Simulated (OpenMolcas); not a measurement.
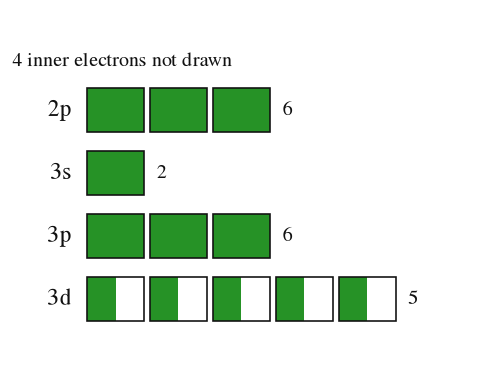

The outer shells of the leading configuration of the lowest level: a box for each of the 2l + 1 orbitals, shaded by the share of the shell that is filled, with the electron count at the right.

Multiconfigurational calculation for Co⁴⁺ (part 1 of 2)

Co⁴⁺, among 5 point charges of −2 e at 2 Å, square pyramid (C4v), axial distortion 1.04, whose field is part of the energies. Computed at this level: state-averaged CASSCF, active space 5 electrons in the shell 3d, basis ANO-RCC-VDZP, DKH2 scalar Hamiltonian, spin-orbit coupling by RASSI with atomic mean-field integrals (OpenMolcas).

## Input file
```
&GATEWAY
Coord
1

Co 0.0 0.0 0.0
Basis=ANO-RCC-VDZP
Group=NoSym
NoMove
AngMom=0.0 0.0 0.0
AMFI
XField
5 Angstrom 0
2.000000 0.000000 0.000000 -2.000000
0.000000 2.000000 0.000000 -2.000000
-2.000000 0.000000 0.000000 -2.000000
0.000000 -2.000000 0.000000 -2.000000
0.000000 0.000000 2.080000 -2.000000
&SEWARD
&RASSCF
FileOrb=start.orb
Symmetry=1
Spin=6
nActEl=5 0 0
Inactive=9
Ras2=5
CIRoot=1 1 1
SDav=1
CIMx=300
Iter=120 100
PrWF=0.3
OrbListing=Nothing
MaxOrb=0
>>> COPY $Project.JobIph JOB001
&RASSCF
FileOrb=start.orb
Symmetry=1
Spin=4
nActEl=5 0 0
Inactive=9
Ras2=5
CIRoot=24 24 1
SDav=24
CIMx=300
Iter=120 100
PrWF=0.3
OrbListing=Nothing
MaxOrb=0
>>> COPY $Project.JobIph JOB002
&RASSCF
FileOrb=start.orb
Symmetry=1
Spin=2
nActEl=5 0 0
Inactive=9
Ras2=5
CIRoot=75 75 1
SDav=75
CIMx=300
Iter=120 100
PrWF=0.3
OrbListing=Nothing
MaxOrb=0
>>> COPY $Project.JobIph JOB003
&RASSI
NrOfJobIphs=3 1 24 75
1
1 2 3 4 5 6 7 8 9 10 11 12 13 14 15 16 17 18 19 20 21 22 23 24
1 2 3 4 5 6 7 8 9 10 11 12 13 14 15 16 17 18 19 20 21 22 23 24 25 26 27
28 29 30 31 32 33 34 35 36 37 38 39 40 41 42 43 44 45 46 47 48 49 50 51
52 53 54 55 56 57 58 59 60 61 62 63 64 65 66 67 68 69 70 71 72 73 74 75
IphNames
JOB001
JOB002
JOB003
EJob
SpinOrbit
DIPRint=1.0
SOCoupling=1000.0
Subsets=2
Property=9
'ANGMOM' 1 'ANGMOM' 2 'ANGMOM' 3 'MLTPL  1' 1 'MLTPL  1' 2 'MLTPL  1' 3
'AMFI' 1 'AMFI' 2 'AMFI' 3
SOProperty=3
'ANGMOM' 1 'ANGMOM' 2 'ANGMOM' 3
```

The file start.orb holds starting orbitals from an earlier step. A driver script formed the levels outside the program, from RASSI's spin-orbit matrix and the active-space energies, averaged over the components of each term or state.

Hardware: 1 CPU thread, shared host.

## Log (extracts)
```
--- SEWARD ---
Basis set label: CO.ANO-RCC...5S4P2D1F.

      Electronic valence basis set:
      ------------------
      Associated Effective Charge  27.000000 au
      Associated Actual Charge     27.000000 au
      Nuclear Model: Point charge

      Shell  nPrim  nBasis  Cartesian Spherical Contaminant
         s      21       5        X
         p      15       4        X
         d      10       2                 X
         f       6       1                 X
                  Relativistic Douglas-Kroll-Hess integrals:
                    - DKH order of Hamiltonian: 2
                    - DKH order of Properties : 0
                  Atomic mean-field integrals
--- RASSCF ---
Wave function specifications:
      -----------------------------

      Number of closed shell electrons          18
      Number of electrons in active shells       5
      Max number of holes in RAS1 space          0
      Max nr of electrons in RAS3 space          0
      Number of inactive orbitals                9
      Number of active orbitals                  5
      Number of secondary orbitals              20
      Spin quantum number                      2.5
      State symmetry                             1
Orbital specifications:
      -----------------------

      Symmetry species                           1
                                                 a
      Frozen orbitals                            0
      Inactive orbitals                          9
      Active orbitals                            5
      RAS1 orbitals                              0
      RAS2 orbitals                              5
      RAS3 orbitals                              0
      Secondary orbitals                        20
      Deleted orbitals                           0
      Number of basis functions                 34
      Number of CSFs                             1
      Number of root(s) required                 1
      Iter CI   SX   CI       RASSCF       Energy    max ROT     max BLB   max BLB  Level Ln srch  Step   QN
          iter iter root      energy       change     param      element    value   shift minimum  type update
 Nr of preliminary CI iterations:   1
      Total energies have been shifted. Add                -1000.00 au
        1   1    8    1  -397.77113269    0.00E+00  -2.28E-01*   7  20 1 -7.27E-01*  0.00   0.00    SX    NO
        2   1    7    1  -398.51625577   -7.45E-01* -2.85E-02    9  22 1  3.25E-01*  0.00   0.00    SX    NO
        3   1    7    1  -398.54162886   -2.54E-02*  2.62E-02    7  20 1 -5.71E-02*  0.00   0.00    SX    NO
        4   1    7    1  -398.54511119   -3.48E-03* -1.27E-02    9  22 1  4.22E-02*  0.00   0.00    SX    NO
        5   1    7    1  -398.54600113   -8.90E-04* -4.53E-03    7  20 1 -2.12E-02*  0.00   0.65    QN   YES
        6   1    6    1  -398.54638512   -3.84E-04*  4.08E-04    8  21 1 -4.50E-04*  0.00   1.03    QN   YES
        7   1    5    1  -398.54638552   -3.98E-07*  2.33E-04   12  16 1  1.94E-04*  0.00   0.85    QN   YES
        8   1    5    1  -398.54638555   -3.53E-08* -5.42E-05   12  16 1 -6.02E-05   0.00   0.75    QN   YES
        9   1    3    1  -398.54638556   -6.03E-09  -1.89E-06    9  12 1  5.33E-06   0.00   0.98    QN   YES
      Convergence after  9 iterations
       10   1    3    1  -398.54638556   -2.71E-11  -1.89E-06   12  31 1 -8.89E-07   0.00   0.98    QN   YES
      Natural orbitals and occupation numbers for root  1
      sym 1:   1.000000   1.000000   1.000000   1.000000   1.000000
::    RASSCF root number  1 Total energy:  -1398.54638556
--- RASSCF ---
Wave function specifications:
      -----------------------------

      Number of closed shell electrons          18
      Number of electrons in active shells       5
      Max number of holes in RAS1 space          0
      Max nr of electrons in RAS3 space          0
      Number of inactive orbitals                9
      Number of active orbitals                  5
      Number of secondary orbitals              20
      Spin quantum number                      1.5
      State symmetry                             1
Orbital specifications:
      -----------------------

      Symmetry species                           1
                                                 a
      Frozen orbitals                            0
      Inactive orbitals                          9
      Active orbitals                            5
      RAS1 orbitals                              0
      RAS2 orbitals                              5
      RAS3 orbitals                              0
      Secondary orbitals                        20
      Deleted orbitals                           0
      Number of basis functions                 34
      Number of CSFs                            24
      Number of root(s) required                24
      Iter CI   SX   CI       RASSCF       Energy    max ROT     max BLB   max BLB  Level Ln srch  Step   QN
          iter iter root      energy       change     param      element    value   shift minimum  type update
 Nr of preliminary CI iterations:   1
      Total energies have been shifted. Add                -1000.00 au
        1   1    7    0  -398.30135646    0.00E+00  -1.42E-02   10  23 1 -2.54E-02*  0.00   0.00    SX    NO
        2   1    7    0  -398.30249086   -1.13E-03* -5.23E-03    9  21 1 -2.10E-02*  0.00   0.00    SX    NO
        3   1    6    0  -398.30267101   -1.80E-04* -3.06E-03    9  21 1  9.06E-03*  0.00   0.00    SX    NO
        4   1    6    0  -398.30272040   -4.94E-05* -1.62E-03    8  20 1 -5.09E-03*  0.00   0.00    SX    NO
        5   1    6    0  -398.30273474   -1.43E-05* -5.68E-04    8  20 1  2.71E-03*  0.00   0.65    QN   YES
        6   1    4    0  -398.30274057   -5.83E-06*  3.01E-05   12  16 1  1.89E-05   0.00   1.00    QN   YES
        7   1    4    0  -398.30274057   -2.95E-10  -1.14E-05   12  16 1 -1.15E-05   0.00   0.63    QN   YES
      Convergence after  7 iterations
        8   1    4    0  -398.30274057   -1.52E-10  -1.14E-05   12  31 1  1.85E-07   0.00   0.63    QN   YES
      Natural orbitals and occupation numbers for root  1
      sym 1:   1.019304   1.306640   0.693318   1.064023   0.916715
      Natural orbitals and occupation numbers for root  2
      sym 1:   1.306640   1.064023   0.916715   1.019304   0.693318
      Natural orbitals and occupation numbers for root  3
      sym 1:   1.000000   1.000000   1.182460   1.000000   0.817540
::    RASSCF root number  1 Total energy:  -1398.35770032
::    RASSCF root number  2 Total energy:  -1398.35770032
::    RASSCF root number  3 Total energy:  -1398.35647422
::    RASSCF root number  4 Total energy:  -1398.35544175
::    RASSCF root number  5 Total energy:  -1398.35544175
::    RASSCF root number  6 Total energy:  -1398.35541691
::    RASSCF root number  7 Total energy:  -1398.35514105
::    RASSCF root number  8 Total energy:  -1398.35475444
::    RASSCF root number  9 Total energy:  -1398.35278891
::    RASSCF root number 10 Total energy:  -1398.33014880
::    RASSCF root number 11 Total energy:  -1398.33014880
::    RASSCF root number 12 Total energy:  -1398.32088538
::    RASSCF root number 13 Total energy:  -1398.31252727
::    RASSCF root number 14 Total energy:  -1398.31076013
::    RASSCF root number 15 Total energy:  -1398.30598337
::    RASSCF root number 16 Total energy:  -1398.30302518
::    RASSCF root number 17 Total energy:  -1398.30302518
::    RASSCF root number 18 Total energy:  -1398.22502492
::    RASSCF root number 19 Total energy:  -1398.22323529
::    RASSCF root number 20 Total energy:  -1398.22323529
::    RASSCF root number 21 Total energy:  -1398.22209148
::    RASSCF root number 22 Total energy:  -1398.21899333
::    RASSCF root number 23 Total energy:  -1398.21899333
::    RASSCF root number 24 Total energy:  -1398.21683625
--- RASSCF ---
Wave function specifications:
      -----------------------------

      Number of closed shell electrons          18
      Number of electrons in active shells       5
      Max number of holes in RAS1 space          0
      Max nr of electrons in RAS3 space          0
      Number of inactive orbitals                9
      Number of active orbitals                  5
      Number of secondary orbitals              20
      Spin quantum number                      0.5
      State symmetry                             1
Orbital specifications:
      -----------------------

      Symmetry species                           1
                                                 a
      Frozen orbitals                            0
      Inactive orbitals                          9
      Active orbitals                            5
      RAS1 orbitals                              0
      RAS2 orbitals                              5
      RAS3 orbitals                              0
      Secondary orbitals                        20
      Deleted orbitals                           0
      Number of basis functions                 34
      Number of CSFs                            75
      Number of root(s) required                75
      Iter CI   SX   CI       RASSCF       Energy    max ROT     max BLB   max BLB  Level Ln srch  Step   QN
          iter iter root      energy       change     param      element    value   shift minimum  type update
 Nr of preliminary CI iterations:   1
      Total energies have been shifted. Add                -1000.00 au
        1   1    7    0  -398.15739006    0.00E+00  -7.29E-03   13  26 1 -1.30E-02*  0.00   0.00    SX    NO
        2   1    7    0  -398.15780724   -4.17E-04* -2.63E-03    9  21 1 -1.28E-02*  0.00   0.00    SX    NO
        3   1    6    0  -398.15787245   -6.52E-05* -1.55E-03    9  21 1  5.45E-03*  0.00   0.00    SX    NO
        4   1    6    0  -398.15789028   -1.78E-05* -8.12E-04    9  21 1 -3.07E-03*  0.00   0.00    SX    NO
        5   1    6    0  -398.15789539   -5.12E-06* -2.84E-04    9  21 1  1.63E-03*  0.00   0.65    QN   YES
        6   1    3    0  -398.15789745   -2.05E-06* -5.35E-06   12  16 1  3.40E-06   0.00   1.00    QN   YES
        7   1    3    0  -398.15789745   -2.36E-11  -1.83E-06   12  16 1 -1.75E-06   0.00   0.68    QN   YES
      Convergence after  7 iterations
        8   1    3    0  -398.15789745   -6.82E-13  -1.83E-06    7  22 1 -5.54E-08   0.00   0.68    QN   YES
      Natural orbitals and occupation numbers for root  1
      sym 1:   1.253873   1.253873   0.659585   1.056840   0.775830
      Natural orbitals and occupation numbers for root  2
      sym 1:   1.049328   1.272549   0.895940   1.106975   0.675207
      Natural orbitals and occupation numbers for root  3
      sym 1:   1.272549   1.049328   0.675207   1.106975   0.895940
::    RASSCF root number  1 Total energy:  -1398.27602569
::    RASSCF root number  2 Total energy:  -1398.27543744
::    RASSCF root number  3 Total energy:  -1398.27543744
::    RASSCF root number  4 Total energy:  -1398.27428219
::    RASSCF root number  5 Total energy:  -1398.27428197
::    RASSCF root number  6 Total energy:  -1398.27425774
::    RASSCF root number  7 Total energy:  -1398.27406159
::    RASSCF root number  8 Total energy:  -1398.27406159
::    RASSCF root number  9 Total energy:  -1398.27301939
::    RASSCF root number 10 Total energy:  -1398.27297411
::    RASSCF root number 11 Total energy:  -1398.27291376
::    RASSCF root number 12 Total energy:  -1398.27284117
::    RASSCF root number 13 Total energy:  -1398.27284117
::    RASSCF root number 14 Total energy:  -1398.24496860
::    RASSCF root number 15 Total energy:  -1398.24015454
::    RASSCF root number 16 Total energy:  -1398.24015454
::    RASSCF root number 17 Total energy:  -1398.23786003
::    RASSCF root number 18 Total energy:  -1398.23748265
::    RASSCF root number 19 Total energy:  -1398.23229651
::    RASSCF root number 20 Total energy:  -1398.23163754
::    RASSCF root number 21 Total energy:  -1398.23163754
::    RASSCF root number 22 Total energy:  -1398.23073641
::    RASSCF root number 23 Total energy:  -1398.23073641
::    RASSCF root number 24 Total energy:  -1398.22753577
::    RASSCF root number 25 Total energy:  -1398.22069893
::    RASSCF root number 26 Total energy:  -1398.22000240
::    RASSCF root number 27 Total energy:  -1398.21875548
::    RASSCF root number 28 Total energy:  -1398.21875548
::    RASSCF root number 29 Total energy:  -1398.21810866
::    RASSCF root number 30 Total energy:  -1398.21755744
```

(Continued in part 2.) Outcome of the run: converged.

Run time: the OpenMolcas run behind this took 22 s of wall time on one thread (processor not recorded).
